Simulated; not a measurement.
# AlNH (doublet): one geometry, many settings at distance Al1–N2 = 3.887 Å

Aim: run AlNH (doublet) at one geometry under a spread of methods and options, and see what each costs and gives.

The runs use an electronic-structure code, Gaussian basis; the settings change from run to run.

23 further runs of the same task are left out: 2 for a known fault of the program, 17 that didn't finish, 4 set aside as unsound or not needed.

## (1) The geometry

The geometry derives from a PBE0/def2-TZVP stationary point (not a proven minimum). One bond is set to the value named and the two fragments are kept rigid.

3 atoms, charge 0, spin multiplicity 2.

Atoms are counted from 1 here; the program's logs count them from 0.

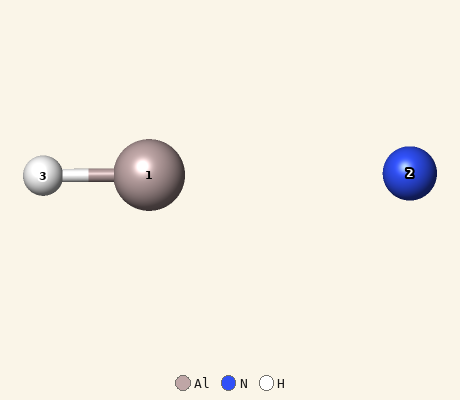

The structure; aluminium light grey, nitrogen blue, hydrogen white; atoms are numbered from 1 in the order of the file.

Geometry (Å):

```
Al    0.0000    0.0000    0.7690
N     0.0000    0.0000   -3.1180
H     0.0000    0.0000    2.3491
```

## (2) CISD/6-31G

Contents of in.yaml:

```yaml
crystal:
  periodic: [false, false, false]
  atoms:
    - {symbol: Al, position_ang: [0.000000, 0.000000, 0.768968]}
    - {symbol: N, position_ang: [0.000000, 0.000000, -3.118032]}
    - {symbol: H, position_ang: [0.000000, 0.000000, 2.349063]}
basis:
  gaussian: {orbitals: 6-31G}
magnetization: {spin_polarized: false, initial_magnetization: 1}
hamiltonian: {pseudopotentials: {relativity: scalar}}
correlation: {active_space: {ras: {orbitals: [4, 1, 13], electrons: 9, max_holes: 2, max_particles: 2}, fixed_orbitals: true}}
scf: {lower_state_search: light}
```

Started as:

```console
dft run in.yaml --threads 1 --pin off --events-out ev --progress --plain --max-ram 2393MiB
```

What it wrote:

```text
Functional definition: HF
  name "HF"
  cite "Fock, Z. Phys. 61, 126 (1930) doi:10.1007/BF01340294"
  parent pbe
  exchange = exact_x
  correlation = 0
302 factors; integrals over basis functions are off by at most 1.5e-4 eV
mean field evaluation 1: about -8064.7635 eV, gradient 4.8e1 eV
mean field evaluation 2: about -8064.7672 eV, gradient 4.8e1 eV
mean field evaluation 4: about -8063.9474 eV, gradient 5.2e1 eV
mean field evaluation 8: about -8084.3237 eV, gradient 9.0e-1 eV
mean field evaluation 16: about -8081.2247 eV, gradient 2.5e1 eV
mean field evaluation 32: about -8084.1228 eV, gradient 8.1e-2 eV
mean field evaluation 64: about -8084.3273 eV, gradient 1.1e-1 eV
mean field evaluation 96: about -8081.3934 eV, gradient 2.4e1 eV
mean field evaluation 128: about -8084.0905 eV, gradient 2.1e0 eV
mean field evaluation 160: about -8082.1969 eV, gradient 8.9e0 eV
mean field evaluation 192: about -8077.8246 eV, gradient 9.3e-1 eV
mean field evaluation 224: about -8084.2092 eV, gradient 2.4e-1 eV
mean field evaluation 256: about -8079.0143 eV, gradient 7.4e-3 eV
mean field -8084.32892422 eV, -297.0936082100 hartree, gradient 3.8e-6 eV, S^2 0.750000; 17 other end points of the search recorded, 0 dependent functions left out
reference -8084.32892422 eV, -297.0936082100 hartree; 11, 10 occupied and 13, 14 virtual orbitals, 302 factors
state -8087.05797569 eV, -297.1938990020 hartree
Total energy: -8087.05797569 eV, -297.1938990020 hartree
Relativity: scalar
```

Run time: 1.1 s. Hardware: 1 thread of Arm Neoverse V1, shared host.

From the report: 2,264 determinants.

## (3) CCSD on ROHF/6-31G

Contents of in.yaml:

```yaml
crystal:
  periodic: [false, false, false]
  atoms:
    - {symbol: Al, position_ang: [0.000000, 0.000000, 0.768968]}
    - {symbol: N, position_ang: [0.000000, 0.000000, -3.118032]}
    - {symbol: H, position_ang: [0.000000, 0.000000, 2.349063]}
basis:
  gaussian: {orbitals: 6-31G}
magnetization: {spin_polarized: false, initial_magnetization: 1}
correlation: {method: ccsd, electrons: valence}
```

Same command.

What it wrote, cut to the lines that bear on the results:

```text
Functional definition: HF
  name "HF"
  cite "Fock, Z. Phys. 61, 126 (1930) doi:10.1007/BF01340294"
  parent pbe
[...]
302 factors; integrals over basis functions are off by at most 1.5e-4 eV
[...]
mean field -8072.78259803 eV, -296.6692885491 hartree, gradient 3.9e-6 eV, S^2 0.750000; 17 other end points of the search recorded, 0 dependent functions left out
[...]
determinant -8072.78259803 eV, -296.6692885491 hartree, with singles and doubles -8075.66239572 eV, -296.7751191621 hartree
determinant -8072.66613338 eV, -296.6650085520 hartree, with singles and doubles -8075.56995882 eV, -296.7717221688 hartree
determinant -8072.57541516 eV, -296.6616747189 hartree, with singles and doubles -8075.48378463 eV, -296.7685553257 hartree
determinant -8067.48396842 eV, -296.4745675026 hartree, with singles and doubles -8072.97092114 eV, -296.6762092956 hartree
determinant -8072.78259803 eV, -296.6692885491 hartree, with singles and doubles -8075.76644996 eV, -296.7789430851 hartree
determinant -8072.66613338 eV, -296.6650085520 hartree, with singles and doubles -8075.70109244 eV, -296.7765412402 hartree
determinant -8072.57541516 eV, -296.6616747189 hartree, with singles and doubles -8075.66186401 eV, -296.7750996223 hartree
unrestricted determinant -8075.51727632 eV, -296.7697861226 hartree, S^2 2.7487
6 core orbitals not correlated: weight in the atoms' cores, before any rotation towards them, 1.000 or more for the frozen orbitals, at most 0.000 for the correlated occupied ones
reference -8072.78259803 eV, -296.6692885491 hartree; 5, 4 occupied and 13, 14 virtual orbitals, 302 factors
second order -1.95910181 eV of doubles, -0.00721710 eV of singles
cycle   1  -2.98385325 eV  change   -1.3e-6 eV  update   7.1e-6
[...]
cycle  13  -2.98389521 eV  change   -1.1e-6 eV  update   1.9e-6
WARN: in the space of 8 natural orbitals, full CI finds another state of this spin 0.895 eV below this run's state, or below the method's energy where it doesn't find this run's state
Total energy: -8075.76649324 eV, -296.7789446754 hartree
```

Run time: 3.3 s. Hardware: 1 thread of Arm Neoverse V1, shared host.

From the report: correlation -2.9839 eV; T1 0.013; largest double amplitude 0.39. The report marks this result as in doubt.

## (4) MRCISD+Q(relaxed)(1,3)/6-31G

Edit in.yaml of step 3 so:

```diff
@@ -9,2 +9,2 @@
 magnetization: {spin_polarized: false, initial_magnetization: 1}
-correlation: {method: ccsd, electrons: valence}
+correlation: {method: fic_mrcisd_q_relaxed, electrons: valence, active_space: {window: {electrons: 1, orbitals: 3}}}
```

Same command.

What it wrote, cut to the lines that bear on the results:

```text
Functional definition: HF
  name "HF"
  cite "Fock, Z. Phys. 61, 126 (1930) doi:10.1007/BF01340294"
  parent pbe
[...]
302 factors; integrals over basis functions are off by at most 1.5e-4 eV
[...]
mean field -8072.78259803 eV, -296.6692885491 hartree, gradient 3.9e-6 eV, S^2 0.750000; 17 other end points of the search recorded, 0 dependent functions left out
reference -8072.78259803 eV, -296.6692885491 hartree; 11, 10 occupied and 13, 14 virtual orbitals, 302 factors
state -8072.78259803 eV, -296.6692885491 hartree
contracted CI cycle   1: correlation 0.00000000 eV, 0.0000000000 hartree, residual 1.12e1 eV
contracted CI cycle   2: correlation -2.54968713 eV, -0.0936992736 hartree, residual 2.06e0 eV
contracted CI cycle   3: correlation -2.67153589 eV, -0.0981771332 hartree, residual 7.42e-1 eV
contracted CI cycle   4: correlation -2.68852881 eV, -0.0988016113 hartree, residual 4.57e-1 eV
[...]
contracted CI cycle  12: correlation -2.71999428 eV, -0.0999579460 hartree, residual 2.04e-2 eV
contracted CI cycle  13: correlation -2.72002067 eV, -0.0999589159 hartree, residual 1.88e-2 eV
contracted CI cycle  14: correlation -2.72003515 eV, -0.0999594481 hartree, residual 1.33e-2 eV
contracted CI cycle  15: correlation -2.72004446 eV, -0.0999597900 hartree, residual 1.30e-2 eV
contracted CI cycle  16: correlation -2.72005028 eV, -0.0999600041 hartree, residual 8.37e-3 eV
contracted CI cycle  17: correlation -2.72005222 eV, -0.0999600755 hartree, residual 3.62e-3 eV
contracted CI cycle  18: correlation -2.72005255 eV, -0.0999600874 hartree, residual 1.45e-3 eV
contracted CI cycle  19: correlation -2.72005265 eV, -0.0999600911 hartree, residual 1.05e-3 eV
contracted CI cycle  20: correlation -2.72005269 eV, -0.0999600926 hartree, residual 4.85e-4 eV
state -8072.78259803 eV, -296.6692885491 hartree; corrected -8075.82186507 eV, -296.7809795528 hartree
WARN: 2 active orbitals are nearly empty or full. The corrections depend on them more than the energy does, and are more stable in an active space without them
Total energy: -8075.82186507 eV, -296.7809795528 hartree
```

It took 1.3 s on 1 thread of Arm Neoverse V1, shared host.

From the report: 2 determinants; active occupations 1.00, 0.00, 0.00. The report marks this result as in doubt.

## (5) CASSCF(3,2)/6-31G

Edit in.yaml of step 4 so:

```diff
@@ -9,2 +9,3 @@
 magnetization: {spin_polarized: false, initial_magnetization: 1}
-correlation: {method: fic_mrcisd_q_relaxed, electrons: valence, active_space: {window: {electrons: 1, orbitals: 3}}}
+correlation: {active_space: {window: {electrons: 3, orbitals: 2}}}
+scf: {lower_state_search: full}
```

Same command.

What it wrote, cut to the lines that bear on the results:

```text
Functional definition: HF
  name "HF"
  cite "Fock, Z. Phys. 61, 126 (1930) doi:10.1007/BF01340294"
  parent pbe
[...]
302 factors; integrals over basis functions are off by at most 1.5e-4 eV
[...]
mean field -8072.78259803 eV, -296.6692885491 hartree, gradient 3.9e-6 eV, S^2 0.750000; 23 other end points of the search recorded, 0 dependent functions left out
reference -8072.78259803 eV, -296.6692885491 hartree; 11, 10 occupied and 13, 14 virtual orbitals, 302 factors
state -8072.78259803 eV, -296.6692885491 hartree
Total energy: -8072.78259803 eV, -296.6692885491 hartree
```

Run time: 1.1 s. Hardware: 1 thread of Arm Neoverse V1, shared host.

From the report: 2 determinants; active occupations 2.00, 1.00. With so small a space the active step adds no correlation: the energy is the mean field's.

## (6) CCSDT(Q)/B/6-31G

Edit in.yaml of step 5 so:

```diff
@@ -9,3 +9,3 @@
 magnetization: {spin_polarized: false, initial_magnetization: 1}
-correlation: {active_space: {window: {electrons: 3, orbitals: 2}}}
-scf: {lower_state_search: full}
+hamiltonian: {xc: {name: B3LYP}}
+correlation: {method: ccsdt_q_b, electrons: outside_noble_gas}
```

Launched as before.

What it wrote, cut to the lines that bear on the results:

```text
Functional definition: B3LYP
  name "B3LYP"
  cite "Stephens, Devlin, Chabalowski & Frisch, J. Phys. Chem. 98, 11623 (1994) doi:10.1021/j100096a001"
  cite "Becke, Phys. Rev. A 38, 3098 (1988) doi:10.1103/PhysRevA.38.3098"
  cite "Lee, Yang & Parr, Phys. Rev. B 37, 785 (1988) doi:10.1103/PhysRevB.37.785"
  cite "Vosko, Wilk & Nusair, Can. J. Phys. 58, 1200 (1980) doi:10.1139/p80-159"
[...]
495 factors; integrals over basis functions are off by at most 5.8e-8 eV
[...]
mean field -8094.27357888 eV, -297.4590675281 hartree, gradient 1.9e-6 eV, S^2 0.750000; 4 other end points of the search recorded, 0 dependent functions left out
[...]
unrestricted determinant -8074.57106384 eV, -296.7350134553 hartree, S^2 1.8440
6 core orbitals not correlated: weight in the atoms' cores, before any rotation towards them, 1.000 or more for the frozen orbitals, at most 0.000 for the correlated occupied ones
reference -8072.23085057 eV, -296.6490122038 hartree; 5, 4 occupied and 13, 14 virtual orbitals, 495 factors
second order -2.28840035 eV of doubles, -0.36327185 eV of singles
cycle   1  -2.89766393 eV  change   -2.6e-1 eV  update   1.2e-1
[...]
cycle 273  -3.66048469 eV  change    4.3e-7 eV  update   5.9e-7
perturbative correction -0.01626411 eV, -0.0005976951 hartree
WARN: these amplitudes may be one of several solutions (largest doubles amplitude 0.71, level shift 0.00 eV)
WARN: in the space of 8 natural orbitals, full CI finds another state of this spin 0.812 eV below this run's state, or below the method's energy where it doesn't find this run's state
Total energy: -8075.90759937 eV, -296.7841302302 hartree
```

It took 17 s on 1 thread of Arm Neoverse V1, shared host.

From the report: correlation -3.6767 eV; T1 0.056; largest double amplitude 0.71. The orbitals are Kohn-Sham ones, so correlation energy and T1 don't compare with those on Hartree-Fock orbitals. The report flags that the cluster equations may have other roots.

## (7) CCSD(T) on UHF/6-31G

Contents of in.yaml:

```yaml
crystal:
  periodic: [false, false, false]
  atoms:
    - {symbol: Al, position_ang: [0.000000, 0.000000, 0.768968]}
    - {symbol: N, position_ang: [0.000000, 0.000000, -3.118032]}
    - {symbol: H, position_ang: [0.000000, 0.000000, 2.349063]}
basis:
  gaussian: {orbitals: 6-31G}
magnetization: {spin_polarized: true, initial_magnetization: 1}
correlation: {method: ccsd_t, electrons: outside_noble_gas, diis_vectors: 2}
accuracy: high
```

The command is unchanged.

What it wrote, cut to the lines that bear on the results:

```text
Functional definition: HF
  name "HF"
  cite "Fock, Z. Phys. 61, 126 (1930) doi:10.1007/BF01340294"
  parent pbe
[...]
496 factors; integrals over basis functions are off by at most 3.8e-9 eV
[...]
mean field -8075.51734183 eV, -296.7697885302 hartree, gradient 3.0e-8 eV, S^2 2.748650; 27 other end points of the search recorded, 0 dependent functions left out
determinant -8075.51734183 eV, -296.7697885302 hartree, with singles and doubles -8077.21237669 eV, -296.8320799121 hartree
determinant -8074.57106396 eV, -296.7350134599 hartree, with singles and doubles -8077.46577533 eV, -296.8413921403 hartree
determinant -8074.56478745 eV, -296.7347828022 hartree, with singles and doubles -8077.61836078 eV, -296.8469995524 hartree
determinant -8074.56410360 eV, -296.7347576713 hartree, with singles and doubles -8077.54359115 eV, -296.8442518190 hartree
determinant -8074.56180683 eV, -296.7346732665 hartree, with singles and doubles -8077.62683652 eV, -296.8473110300 hartree
[...]
determinant -8072.67488056 eV, -296.6653300048 hartree, with no singles and doubles
determinant -8072.58877852 eV, -296.6621658135 hartree, with singles and doubles -8075.66241700 eV, -296.7751199443 hartree
6 core orbitals not correlated: weight in the atoms' cores, before any rotation towards them, 1.000 or more for the frozen orbitals, at most 0.000 for the correlated occupied ones
reference -8074.57106396 eV, -296.7350134599 hartree; 5, 4 occupied and 13, 14 virtual orbitals, 496 factors
second order -1.60277480 eV of doubles, -0.00000000 eV of singles
cycle   1  -2.06423858 eV  change   -4.6e-1 eV  update   7.7e-2
[...]
cycle 125  -3.82480895 eV  change   3.3e-10 eV  update  8.9e-11
perturbative correction -0.50611463 eV, -0.0185993697 hartree
WARN: in the space of 8 natural orbitals, full CI finds another state of this spin 1.155 eV below this run's state, or below the method's energy where it doesn't find this run's state
WARN: the results are in doubt because among natural orbitals full CI differs from the method by +2.878 eV
Total energy: -8078.90198755 eV, -296.8941719660 hartree
In doubt: among natural orbitals full CI differs from the method by +2.878 eV
```

Wall time 15 s (1 thread of Arm Neoverse V1, shared host).

From the report: ⟨S²⟩ of the determinant 1.844 (pure doublet: 0.75); correlation -4.3309 eV; T1 0.045; largest double amplitude 0.75. The determinant is far from a pure spin state, so its energy mixes those of several spin states (harmless only where they are near-degenerate, as at dissociation). Mind the lines of doubt at the end of the log.

## (8) All runs side by side

Where basis and cores are those of an earlier FCI/6-31G run (-8077.2428 eV), and the state is the same kind, the miss against it is given. † marks a result that the program doubts.

| level | correlated | functions | energy (eV) | from FCI (meV) | time |
| --- | --- | --- | --- | --- | --- |
| CISD/6-31G (relativity set) | outside noble gas | 24 | -8087.0580 |  | 1.1 s |
| CCSD on ROHF/6-31G † | valence | 24 | -8075.7665 | 1476.3 | 3.3 s |
| MRCISD+Q(relaxed)(1,3)/6-31G † | valence | 24 | -8075.8219 |  | 1.3 s |
| CASSCF(3,2)/6-31G |  | 24 | -8072.7826 | 4460.2 | 1.1 s |
| CCSDT(Q)/B/6-31G (on B3LYP orbitals) † | outside noble gas | 24 | -8075.9076 | 1335.2 | 17 s |
| CCSD(T) on UHF/6-31G † | outside noble gas | 24 | -8078.9020 | -1659.2 | 15 s |

## (9) Summary of results

| quantity | value |
| --- | --- |
| runs | 6 |
| quickest | CASSCF(3,2)/6-31G, 1.1 s |
| slowest | CCSDT(Q)/B/6-31G (on B3LYP orbitals) †, 17 s |

What this shows: Total energies in different bases, with other cores or another treatment of relativity can't be set against each other. CCSDT(Q)/B/6-31G (on B3LYP orbitals) † took 16 times as long as CASSCF(3,2)/6-31G; the jobs differ in more than the method. Among the correlated runs with a miss given, it spans -1659 to +1476 meV. Hartree-Fock, CASSCF and CASCI lack dynamic correlation by design. Cores frozen from Kohn-Sham orbitals shift the total energy.
